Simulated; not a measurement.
# SnP2O7 (P-1): P_Sn, q = 0

Aim: the structure, spin and electronic states of P_Sn in SnP2O7 (P-1) with charge 0. The model is a cell of 80 host atoms with 1 Sn taken out and 1 P put in.

Main program and level: unnamed code; plane-wave PAW DFT, PBEsol and r2SCAN; relaxation and single points of a defect supercell.

### 1. Set-up

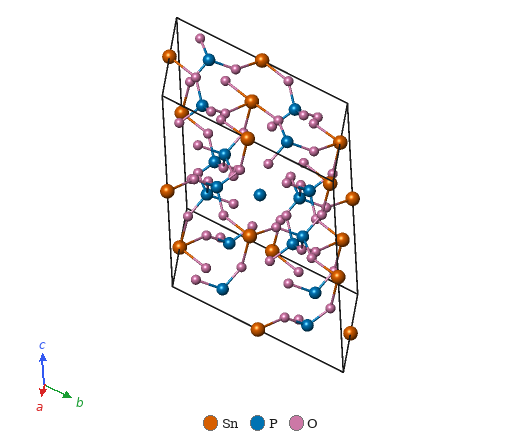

The cell as given, slightly off an axis (tin orange, phosphorus blue, oxygen pink). Bonds to atoms that aren't drawn are left out. Some periodic images of atoms are drawn too.

The cell holds 80 atoms: 7 Sn, 17 P and 56 O. Its edges and angles: a = 13.590 Å, b = 10.078 Å, c = 10.063 Å, α = 119.1°, β = 111.6°, γ = 89.7°. It derives from SnP2O7 (space group P-1). Nearest the centre at fractional (0.527, 0.512, 0.772): P8 at 0.00 Å, O61 at 2.03 Å, O76 at 2.03 Å, O47 at 2.04 Å, O34 at 2.04 Å, O53 at 2.04 Å, O80 at 2.04 Å, P12 at 3.28 Å.

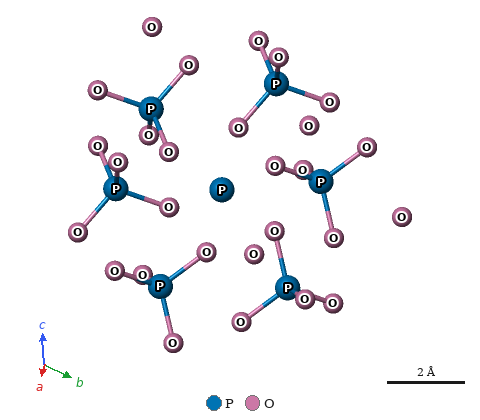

The atoms within 5 Å of the centre. Bonds to atoms that aren't drawn are left out.

Known beforehand: the electronic dielectric constant, (2.80, 2.77, 2.75), and the static one, principal values (6.08, 6.10, 6.49), from a response run on this crystal (DFPT, PBEsol) at that run's own cell.

The cell's shortest repeat is 10.1 Å.

The total moment is held at 1 μB.

### 2. Relaxation, PBEsol

Each atom starts 0.05 Å or so off its site in a random direction. Forces are taken at one point at (¼, ¼, ¼). The electron count is odd, so at least one spin is unpaired; this run locks the moment at 1 μB.

q0_M1.relax/input.yaml reads:

```yaml
crystal:
  lattice:
    - [-4.79405596, 9.90479183, 7.97434324]
    - [5.1340544, -3.74162659, 7.82332992]
    - [5.06851155, 3.70418079, -7.86518711]
  atoms:
    - { symbol: Sn, position: [0.47326112, 0.48770827, 0.22837775] }
    - { symbol: Sn, position: [0.47326112, 0.98770827, 0.72837775] }
    - { symbol: Sn, position: [0.97326112, 0.48770827, 0.72837775] }
    - { symbol: Sn, position: [0.97326112, 0.98770827, 0.22837775] }
    - { symbol: Sn, position: [0.02673888, 0.01229173, 0.77162225] }
    - { symbol: Sn, position: [0.02673888, 0.51229173, 0.27162225] }
    - { symbol: Sn, position: [0.52673888, 0.01229173, 0.27162225] }
    - { symbol: Sn, position: [0.52673888, 0.51229173, 0.77162225] }
    - { symbol: P, position: [0.1388048, 0.20587547, 0.18276217] }
    - { symbol: P, position: [0.1388048, 0.70587547, 0.68276217] }
    - { symbol: P, position: [0.6388048, 0.20587547, 0.68276217] }
    - { symbol: P, position: [0.6388048, 0.70587547, 0.18276217] }
    - { symbol: P, position: [0.38167676, 0.29539679, 0.36116541] }
    - { symbol: P, position: [0.38167676, 0.79539679, 0.86116541] }
    - { symbol: P, position: [0.88167676, 0.29539679, 0.86116541] }
    - { symbol: P, position: [0.88167676, 0.79539679, 0.36116541] }
    - { symbol: P, position: [0.11832324, 0.20460321, 0.63883459] }
    - { symbol: P, position: [0.11832324, 0.70460321, 0.13883459] }
    - { symbol: P, position: [0.61832324, 0.20460321, 0.13883459] }
    - { symbol: P, position: [0.61832324, 0.70460321, 0.63883459] }
    - { symbol: P, position: [0.3611952, 0.29412453, 0.81723783] }
    - { symbol: P, position: [0.3611952, 0.79412453, 0.31723783] }
    - { symbol: P, position: [0.8611952, 0.29412453, 0.31723783] }
    - { symbol: P, position: [0.8611952, 0.79412453, 0.81723783] }
    - { symbol: O, position: [0.38244246, 0.32553944, 0.2267185] }
    - { symbol: O, position: [0.38244246, 0.82553944, 0.7267185] }
    - { symbol: O, position: [0.88244246, 0.32553944, 0.7267185] }
    - { symbol: O, position: [0.88244246, 0.82553944, 0.2267185] }
    - { symbol: O, position: [0.36769669, 0.41585499, 0.98953469] }
    - { symbol: O, position: [0.36769669, 0.91585499, 0.48953469] }
    - { symbol: O, position: [0.86769669, 0.41585499, 0.48953469] }
    - { symbol: O, position: [0.86769669, 0.91585499, 0.98953469] }
    - { symbol: O, position: [0.43911721, 0.16736697, 0.36824172] }
    - { symbol: O, position: [0.43911721, 0.66736697, 0.86824172] }
    - { symbol: O, position: [0.93911721, 0.16736697, 0.86824172] }
    - { symbol: O, position: [0.93911721, 0.66736697, 0.36824172] }
    - { symbol: O, position: [0.25897845, 0.23072713, 0.31210737] }
    - { symbol: O, position: [0.25897845, 0.73072713, 0.81210737] }
    - { symbol: O, position: [0.75897845, 0.23072713, 0.81210737] }
    - { symbol: O, position: [0.75897845, 0.73072713, 0.31210737] }
    - { symbol: O, position: [0.06917027, 0.15175757, 0.2422169] }
    - { symbol: O, position: [0.06917027, 0.65175757, 0.7422169] }
    - { symbol: O, position: [0.56917027, 0.15175757, 0.7422169] }
    - { symbol: O, position: [0.56917027, 0.65175757, 0.2422169] }
    - { symbol: O, position: [0.1225848, 0.36178718, 0.19702219] }
    - { symbol: O, position: [0.1225848, 0.86178718, 0.69702219] }
    - { symbol: O, position: [0.6225848, 0.36178718, 0.69702219] }
    - { symbol: O, position: [0.6225848, 0.86178718, 0.19702219] }
    - { symbol: O, position: [0.08003706, 0.05585704, 0.46661837] }
    - { symbol: O, position: [0.08003706, 0.55585704, 0.96661837] }
    - { symbol: O, position: [0.58003706, 0.05585704, 0.96661837] }
    - { symbol: O, position: [0.58003706, 0.55585704, 0.46661837] }
    - { symbol: O, position: [0.41996294, 0.44414296, 0.53338163] }
    - { symbol: O, position: [0.41996294, 0.94414296, 0.03338163] }
    - { symbol: O, position: [0.91996294, 0.44414296, 0.03338163] }
    - { symbol: O, position: [0.91996294, 0.94414296, 0.53338163] }
    - { symbol: O, position: [0.3774152, 0.13821282, 0.80297781] }
    - { symbol: O, position: [0.3774152, 0.63821282, 0.30297781] }
    - { symbol: O, position: [0.8774152, 0.13821282, 0.30297781] }
    - { symbol: O, position: [0.8774152, 0.63821282, 0.80297781] }
    - { symbol: O, position: [0.43082973, 0.34824243, 0.7577831] }
    - { symbol: O, position: [0.43082973, 0.84824243, 0.2577831] }
    - { symbol: O, position: [0.93082973, 0.34824243, 0.2577831] }
    - { symbol: O, position: [0.93082973, 0.84824243, 0.7577831] }
    - { symbol: O, position: [0.24102155, 0.26927287, 0.68789263] }
    - { symbol: O, position: [0.24102155, 0.76927287, 0.18789263] }
    - { symbol: O, position: [0.74102155, 0.26927287, 0.18789263] }
    - { symbol: O, position: [0.74102155, 0.76927287, 0.68789263] }
    - { symbol: O, position: [0.06088279, 0.33263303, 0.63175828] }
    - { symbol: O, position: [0.06088279, 0.83263303, 0.13175828] }
    - { symbol: O, position: [0.56088279, 0.33263303, 0.13175828] }
    - { symbol: O, position: [0.56088279, 0.83263303, 0.63175828] }
    - { symbol: O, position: [0.13230331, 0.08414501, 0.01046531] }
    - { symbol: O, position: [0.13230331, 0.58414501, 0.51046531] }
    - { symbol: O, position: [0.63230331, 0.08414501, 0.51046531] }
    - { symbol: O, position: [0.63230331, 0.58414501, 0.01046531] }
    - { symbol: O, position: [0.11755754, 0.17446056, 0.7732815] }
    - { symbol: O, position: [0.11755754, 0.67446056, 0.2732815] }
    - { symbol: O, position: [0.61755754, 0.17446056, 0.2732815] }
    - { symbol: O, position: [0.61755754, 0.67446056, 0.7732815] }
  supercell: [1, 1, 1]
  defects: [{ substitution: { at: 7, symbol: P } }]
basis:
  ecutwfc: 420
  xc_grid: 2
hamiltonian:
  xc: pbesol
kpoints:
  mp_grid: { grid: [1, 1, 1], shift: [0.25, 0.25, 0.25] }
magnetization:
  spin_polarized: true
  initial_magnetization: 1
  spin_locking: { lock_magnetization: hard }
scf:
  occupations: { method: fixed }
  max_iter: 60
output:
  forces: true
  charged_corrections:
    epsilon: [2.8, 2.77, 2.75]
    static_epsilon: [[6.3, 0.2, -0.02], [0.2, 6.28, -0.03], [-0.02, -0.03, 6.1]]
relax:
  f_tol: 0.02
  max_steps: 80
  random_displacement: { amplitude: 0.05, seed: 9392 }
checkpoint:
  write: "../q0_M1.relax.run"
  compress: false
  write_wavefunctions: true
  write_every: 100000
```

Run with:

```sh
$ dft run input.yaml --threads 4 --pin off --max-ram 7536MiB --backend cpu --events-out ev --progress --plain --runs-dir out
```

Numbers of over 12 decimals in the logs are rounded to 6 here.

The program printed:

```text
[... repeated set-up lines and file paths are left out, and long positions are rounded to six places ...]
Engine: dft, x86_64-unknown-linux-gnu
Pseudopotentials: kind: paw
Pseudopotential: Sn, paw, valence charge 14, recommended cutoff 420 eV (normal), Sn.paw
Pseudopotential: P, paw, valence charge 5, recommended cutoff 420 eV (normal), P.paw
Pseudopotential: O, paw, valence charge 6, recommended cutoff 420 eV (normal), O.paw
Functional definition: PBEsol
  exchange = pbesol_x
  correlation = pbesol_c
Crystal: 80 atoms, lattice volume = 1093.435 Å³
Basis set: ecut = 420 eV, 21345 PW (Γ), exchange–correlation on 192×144×144 points (8 copies of the dense FFT grid, shifted against one another)
Bands: 340, of which v1, the nominal top of the filled ones, is band 260 counted from 1 (259 counted from 0)
Symmetry: 1 space group operations
k-points: 1
Non-local potential: Sn, projectors of the file, l = 0: 2, l = 1: 2, l = 2: 2, l = 3: 2
Non-local potential: P, projectors of the file, l = 0: 2, l = 1: 2, l = 2: 2
Non-local potential: O, projectors of the file, l = 0: 2, l = 1: 2, l = 2: 1
PAW form: soft (Blöchl's): semilocal exchange-correlation on the pseudo side does not see the compensation charge
PAW frozen core: Sn, regenerated for the run's functional, and the local potential with it (the file was generated under x = pbe(κ = 0.804, μ = 0.219515), c = pbe(β = 0.066725))
PAW frozen core: P, regenerated for the run's functional, and the local potential with it (the file was generated under x = pbe(κ = 0.804, μ = 0.219515), c = pbe(β = 0.066725))
PAW frozen core: O, regenerated for the run's functional, and the local potential with it (the file was generated under x = pbe(κ = 0.804, μ = 0.219515), c = pbe(β = 0.066725))
PAW one-centre angular grid: Sn, 590 points (default); XC on 64 Gauss nodes
PAW one-centre angular grid: P, 110 points (default); XC on 64 Gauss nodes
PAW one-centre angular grid: O, 110 points (default); XC on 64 Gauss nodes
Initial density: superposition of atomic densities (chi_scale 0.1, normalization cell, long waves kept (reshape's long-wave potential 0.44 eV rms))
Starting moments: Σ|m| = 1 μB on 80 of 80 sites
Initial wavefunctions: pseudopotential atomic-orbital guess
Functional: x = pbesol(κ = 0.804, μ = 0.123457), c = pbesol(β = 0.046)
SCF iter   1: F=—  HF=-85687.351238 eV  |F-HF|=—  |Δ(HF+E_count)|=         —  Δρ=5.27e-2 (↑5.17e-2 ↓5.27e-2)  dr2=1.06e2  dr2_m=1.48e-1  M=1.000 μB ∫|m|=1.052 μB  β_m=0.30  ethr=3.10e-3  ⟨swp⟩=5.0  Hψ=2408  notcnv=0  defer=154
preconditioner: auto → Resta (q_TF=auto, 2.410 Å⁻¹)  ε∞=2.8  [insulator: Δε(μ)=0.677 eV  Ē_g=18.892 eV  n_scr=266 (ndim 8)  ℏωp=25.6 eV  f_vac=0.146  ε∞_Penn≈2.8]
spin=Collinear: Resta preconditioning applied to the charge; magnetization (m = ρ↑ − ρ↓) channel mixes plain (no charge-response kernel on spin).
SCF iter   2: F=—  HF=-85663.160960 eV  |F-HF|=—  |Δ(HF+E_count)|=    2.42e1  Δρ=2.84e-2 (↑2.76e-2 ↓2.84e-2)  dr2=2.76e1  dr2_m=7.36e-2  M=1.000 μB ∫|m|=1.047 μB  β_m=0.44  ethr=3.10e-3  ⟨swp⟩=3.0  Hψ=1151  notcnv=0  defer=154
SCF iter   3: F=—  HF=-85656.061262 eV  |F-HF|=—  |Δ(HF+E_count)|=    7.10e0  Δρ=1.09e-2 (↑1.07e-2 ↓1.09e-2)  dr2=2.52e0  dr2_m=1.25e-2  M=1.000 μB ∫|m|=1.086 μB  β_m=0.63  ethr=3.10e-3  ⟨swp⟩=3.0  Hψ=1145  notcnv=0  defer=154
SCF iter   4: F=—  HF=-85655.584963 eV  |F-HF|=—  |Δ(HF+E_count)|=   4.76e-1  Δρ=1.64e-3 (↑1.52e-3 ↓1.64e-3)  dr2=1.12e-1  dr2_m=3.76e-4  M=1.000 μB ∫|m|=1.071 μB  β_m=0.65  ethr=4.86e-4  ⟨swp⟩=3.5  Hψ=1202  notcnv=0  defer=157
SCF iter   5: F=—  HF=-85655.611263 eV  |F-HF|=—  |Δ(HF+E_count)|=   2.63e-2  Δρ=8.21e-4 (↑8.21e-4 ↓7.93e-4)  dr2=2.64e-2  dr2_m=4.42e-5  M=1.000 μB ∫|m|=1.069 μB  β_m=0.66  ethr=2.15e-5  ⟨swp⟩=4.0  Hψ=932  notcnv=0  defer=157
SCF iter   6: F=—  HF=-85655.620398 eV  |F-HF|=—  |Δ(HF+E_count)|=   9.13e-3  Δρ=3.85e-4 (↑3.67e-4 ↓3.85e-4)  dr2=5.89e-3  dr2_m=8.22e-6  M=1.000 μB ∫|m|=1.068 μB  β_m=0.70  ethr=5.08e-6  ⟨swp⟩=3.0  Hψ=989  notcnv=0  defer=157
SCF iter   7: F=—  HF=-85655.625304 eV  |F-HF|=—  |Δ(HF+E_count)|=   4.91e-3  Δρ=1.11e-4 (↑1.08e-4 ↓1.11e-4)  dr2=5.92e-4  dr2_m=4.91e-7  M=1.000 μB ∫|m|=1.068 μB  β_m=0.70  ethr=1.13e-6  ⟨swp⟩=2.0  Hψ=961  notcnv=0  defer=157
SCF iter   8: F=—  HF=-85655.625951 eV  |F-HF|=—  |Δ(HF+E_count)|=   6.47e-4  Δρ=5.88e-5 (↑5.64e-5 ↓5.88e-5)  dr2=1.37e-4  dr2_m=2.15e-7  M=1.000 μB ∫|m|=1.068 μB  β_m=0.68  ethr=1.14e-7  ⟨swp⟩=3.0  Hψ=1095  notcnv=0  defer=157
SCF iter   9: F=—  HF=-85655.626057 eV  |F-HF|=—  |Δ(HF+E_count)|=   1.05e-4  Δρ=1.90e-5 (↑1.87e-5 ↓1.90e-5)  dr2=1.67e-5  dr2_m=2.51e-8  M=1.000 μB ∫|m|=1.068 μB  β_m=0.69  ethr=2.65e-8  ⟨swp⟩=3.0  Hψ=922  notcnv=0  defer=157
SCF iter  10: F=-85655.626086 eV  HF=-85655.626084 eV  |F-HF|=2.76e-6  |Δ(HF+E_count)|=   2.70e-5  Δρ=7.77e-6 (↑7.51e-6 ↓7.77e-6)  dr2=2.54e-6  dr2_m=4.96e-9  M=1.000 μB ∫|m|=1.068 μB  ethr=1.93e-9  ⟨swp⟩=5.0  Hψ=1829  notcnv=0
SCF 1 converged in 10 iterations: F = -85655.626086 eV  dr2 = 2.54e-6
  greatest PAW one-centre occupation: 0.997 electrons in one spin orbital (limit 2), on the Sn atom at site 6 (counted from 0), in its partial waves of l = 2
relax step   1: F+E_penalty+E_count = -85655.62608628 eV  Δ(F+E_penalty+E_count) = +0.000e0 eV  max|allowed force component| = 6.305e0 eV/Å  Δτ_max = 0.0000 Å  (10 SCF iters, dr2 threshold 1.00e-5 eV, accepted)
[... the SCF cycles and remarks between the steps are left out from here to the last step ...]
relax step   2: F+E_penalty+E_count = -85657.88785751 eV  Δ(F+E_penalty+E_count) = -2.262e0 eV  max|allowed force component| = 3.709e0 eV/Å  Δτ_max = 0.1008 Å  (7 SCF iters, dr2 threshold 1.00e-4 eV, accepted)
relax step   3: F+E_penalty+E_count = -85658.94886914 eV  Δ(F+E_penalty+E_count) = -1.061e0 eV  max|allowed force component| = 7.044e-1 eV/Å  Δτ_max = 0.1270 Å  (7 SCF iters, dr2 threshold 1.00e-4 eV, accepted)
relax step   4: F+E_penalty+E_count = -85659.13509376 eV  Δ(F+E_penalty+E_count) = -1.862e-1 eV  max|allowed force component| = 2.830e-1 eV/Å  Δτ_max = 0.1229 Å  (7 SCF iters, dr2 threshold 3.10e-5 eV, accepted)
relax step   5: F+E_penalty+E_count = -85659.16581374 eV  Δ(F+E_penalty+E_count) = -3.072e-2 eV  max|allowed force component| = 6.053e-1 eV/Å  Δτ_max = 0.1320 Å  (8 SCF iters, dr2 threshold 5.01e-6 eV, accepted)
relax step   6: F+E_penalty+E_count = -85659.22208726 eV  Δ(F+E_penalty+E_count) = -5.627e-2 eV  max|allowed force component| = 2.719e-1 eV/Å  Δτ_max = 0.2000 Å  (7 SCF iters, dr2 threshold 5.92e-5 eV, accepted)
relax step   7: F+E_penalty+E_count = -85659.25685660 eV  Δ(F+E_penalty+E_count) = -3.477e-2 eV  max|allowed force component| = 7.880e-2 eV/Å  Δτ_max = 0.0653 Å  (6 SCF iters, dr2 threshold 1.49e-5 eV, accepted)
relax step   8: F+E_penalty+E_count = -85659.25966697 eV  Δ(F+E_penalty+E_count) = -2.810e-3 eV  max|allowed force component| = 4.971e-2 eV/Å  Δτ_max = 0.0191 Å  (7 SCF iters, dr2 threshold 5.21e-7 eV, accepted)
SCF iter   1: F=—  HF=-85659.261104 eV  |F-HF|=—  |Δ(HF+E_count)|=         —  Δρ=4.56e-4 (↑4.40e-4 ↓4.56e-4)  dr2=3.40e-3  dr2_m=5.98e-5  M=1.000 μB ∫|m|=1.049 μB  β_m=0.30  ethr=8.00e-6  ⟨swp⟩=6.0  Hψ=1366  notcnv=0  defer=157
SCF iter   2: F=—  HF=-85659.260524 eV  |F-HF|=—  |Δ(HF+E_count)|=   5.80e-4  Δρ=3.19e-4 (↑3.09e-4 ↓3.19e-4)  dr2=1.67e-3  dr2_m=3.13e-5  M=1.000 μB ∫|m|=1.049 μB  β_m=0.63  ethr=6.56e-7  ⟨swp⟩=2.0  Hψ=1162  notcnv=0  defer=157
SCF iter   3: F=—  HF=-85659.260116 eV  |F-HF|=—  |Δ(HF+E_count)|=   4.08e-4  Δρ=5.75e-5 (↑5.45e-5 ↓5.75e-5)  dr2=9.09e-5  dr2_m=4.46e-7  M=1.000 μB ∫|m|=1.049 μB  β_m=0.59  ethr=3.21e-7  ⟨swp⟩=2.5  Hψ=1044  notcnv=0  defer=157
SCF iter   4: F=—  HF=-85659.260396 eV  |F-HF|=—  |Δ(HF+E_count)|=   2.80e-4  Δρ=1.81e-5 (↑1.81e-5 ↓1.80e-5)  dr2=9.79e-6  dr2_m=6.37e-8  M=1.000 μB ∫|m|=1.049 μB  β_m=0.67  ethr=1.75e-8  ⟨swp⟩=3.0  Hψ=965  notcnv=0  defer=157
SCF iter   5: F=—  HF=-85659.260397 eV  |F-HF|=—  |Δ(HF+E_count)|=   8.93e-7  Δρ=5.87e-6 (↑5.84e-6 ↓5.87e-6)  dr2=1.48e-6  dr2_m=6.49e-9  M=1.000 μB ∫|m|=1.049 μB  β_m=0.69  ethr=1.89e-9  ⟨swp⟩=3.0  Hψ=1012  notcnv=0  defer=157
SCF iter   6: F=—  HF=-85659.260397 eV  |F-HF|=—  |Δ(HF+E_count)|=   3.58e-7  Δρ=2.85e-6 (↑2.85e-6 ↓2.75e-6)  dr2=3.05e-7  dr2_m=4.70e-10  M=1.000 μB ∫|m|=1.049 μB  β_m=0.67  ethr=2.86e-10  ⟨swp⟩=3.0  Hψ=1101  notcnv=0  defer=157
SCF iter   7: F=-85659.260397 eV  HF=-85659.260397 eV  |F-HF|=3.13e-8  |Δ(HF+E_count)|=   5.53e-8  Δρ=1.09e-6 (↑1.03e-6 ↓1.09e-6)  dr2=4.77e-8  dr2_m=1.54e-10  M=1.000 μB ∫|m|=1.049 μB  ethr=1.93e-11  ⟨swp⟩=5.0  Hψ=2005  notcnv=0
SCF 9 converged in 7 iterations: F = -85659.260397 eV  dr2 = 4.77e-8
relax step   9: F+E_penalty+E_count = -85659.26039696 eV  Δ(F+E_penalty+E_count) = -7.300e-4 eV  max|allowed force component| = 1.788e-2 eV/Å  Δτ_max = 0.0111 Å  (7 SCF iters, accepted)
NSCF: frozen V_eff on 1 k-points
the band table was solved once a step of the walk had ended and its energy, with any forces and stress, was formed, with the checks that follow a solve (3371 applications of the Hamiltonian). They found nothing against the state; [...]
SCF converged after 7 iterations
Stability checked in part: among states of this total moment the steps that led to this state did not find it unstable. No probe was made; neither looks for a lower state of another moment (fixed_total_moment; see scf.lower_state_search)
Magnetization: 1.0000 μB (260.0000 up, 259.0000 down)
Absolute magnetization: 1.0512 μB (∫|ρ↑−ρ↓|, with the PAW one-centre terms)
Spin contamination: 0.0012 ħ² per cell (⟨S²⟩ above its minimum at these occupations)
Per-site moments (μB) at R_I (Å): [(-4.634418826218571e-5, 0.835139), (-6.436721901821289e-6, 0.831941), (3.9363327078206596e-5, 0.831904), [... 77 left out ...]
Free energy (F): -85659.260397 eV
Harris-Foulkes:  -85659.260397 eV  (|F-HF|=3.13e-8)
Internal energy: -85659.260397 eV  (E = F + TS)
E sigma→0 (E₀):  -85659.260397 eV
Fermi energy:    5.476199 (↑ 5.476199, ↓ 3.009980) eV
--- Per-component energies (eV) ---
  E_band       = -3094.682188
  E_kinetic    = 12552.313599
  E_local      = -40490.742118  (includes V_loc(G=0)·N_el)
  E_nonlocal   = 3045.819787
  E_hartree    = 16769.209454
  E_xc         = -7765.754555
  E_vxc        = -6944.419985  (∫ρ·V_xc dr)
  E_paw        = -46532.779938  (= ΣΔE_a)
  E_vpaw       = -4796.212315  (= ΣTr[D̂ρ^β])
  E_aug_tail   = 0.140424  (compensation charges beyond the density's cutoff)
  E_ewald      = -23242.220684
  E_core_change = 4.753634  (= ΣΔE_core)
  E_smearing   = -0.000000  (= −TS)
  E_closure    = 0.000000  (closes the sum)
  Σ components = -85659.260397   (vs F -85659.260397, Δ=0.00e0)
--- Forces (eV/Å), atoms counted from 1 ---
  atom   1  Sn    -0.00046766    -0.00137008    -0.00940628
  atom   2  Sn    -0.00351273    -0.00623122    -0.00389310
  [... 5 atoms left out ...]
  atom   8  P      0.01096538    -0.01788412     0.00991059
  [... 2 atoms left out ...]
  atom  11  P      0.00636735    -0.00749490     0.00976959
  atom  12  P     -0.00968562    -0.01077896    -0.00030198
  [... 7 atoms left out ...]
  atom  20  P      0.00175620    -0.00097752     0.00166285
  [... 13 atoms left out ...]
  atom  34  O      0.00156396    -0.00664954    -0.00095842
  [... 12 atoms left out ...]
  atom  47  O     -0.00893251     0.00927338    -0.01283113
  [... 5 atoms left out ...]
  atom  53  O     -0.00021080    -0.00517688    -0.00406830
  [... 7 atoms left out ...]
  atom  61  O     -0.00881345     0.00035272     0.00392981
  [... 14 atoms left out ...]
  atom  76  O      0.00817960     0.01513776    -0.00578096
  [... 3 atoms left out ...]
  atom  80  O      0.00258001    -0.00101812     0.01534381
  max |Σ_I F_I| component: 4.09e-5 eV/Å
--- Band table (eV) ---
  k-point 0 ↑: bands = ["-18.2609", "-18.1748", "-18.1566", "-18.0674", [... 332 left out ...] "14.1243", "14.1990", "14.2499", "14.2852"]
  k-point 0 ↓: bands = ["-18.2400", "-18.1667", "-18.1482", "-18.0663", [... 332 left out ...] "14.1419", "14.2237", "14.2680", "14.3123"]
--- Relaxed structure (9 steps of the walk, 9 accepted, 0 SCFs on fresh bases) ---
  F+E_penalty+E_count = -85659.26039696 eV   max|allowed force component| = 1.788e-2 eV/Å
  atoms:
    - { symbol: Sn, position: [0.475973, 0.486285, 0.238042] }
    - { symbol: Sn, position: [0.474489, 0.979830, 0.731695] }
    [... 5 atoms left out ...]
    - { symbol: P, position: [0.519004, 0.497149, 0.780460] }
    [... 2 atoms left out ...]
    - { symbol: P, position: [0.633327, 0.217289, 0.690515] }
    - { symbol: P, position: [0.632909, 0.696525, 0.171380] }
    [... 7 atoms left out ...]
    - { symbol: P, position: [0.615244, 0.695670, 0.648749] }
    [... 13 atoms left out ...]
    - { symbol: O, position: [0.430946, 0.652296, 0.869641] }
    [... 12 atoms left out ...]
    - { symbol: O, position: [0.599567, 0.372167, 0.708828] }
    [... 5 atoms left out ...]
    - { symbol: O, position: [0.414113, 0.435233, 0.541056] }
    [... 7 atoms left out ...]
    - { symbol: O, position: [0.437075, 0.358556, 0.766771] }
    [... 14 atoms left out ...]
    - { symbol: O, position: [0.609471, 0.569327, -0.013460] }
    [... 3 atoms left out ...]
    - { symbol: O, position: [0.613623, 0.666439, 0.781738] }
```

Elapsed: 6.6 min, on 4 threads of AMD EPYC 7R32 (Zen 2), shared host; peak memory 4 GiB; 25 min of CPU time.

(Continued in part 2 of 2.)

[Logs are printed without paths, hosts, clocks, repeated set-up lines and the standing remarks that a program may print on its own settings, such as how far it seeks lower states.]

[Hosts, paths, dates, database ids (printed as entryN), source tags and the programs' standing remarks are cut or masked in the printed files.]

[A defect's name tells the site on which it was built; relaxed atoms can leave that site.]

[For some hosts the program warned that the k-mesh of the response run may be too coarse for force constants and the static dielectric constant; such warnings are not shown here.]
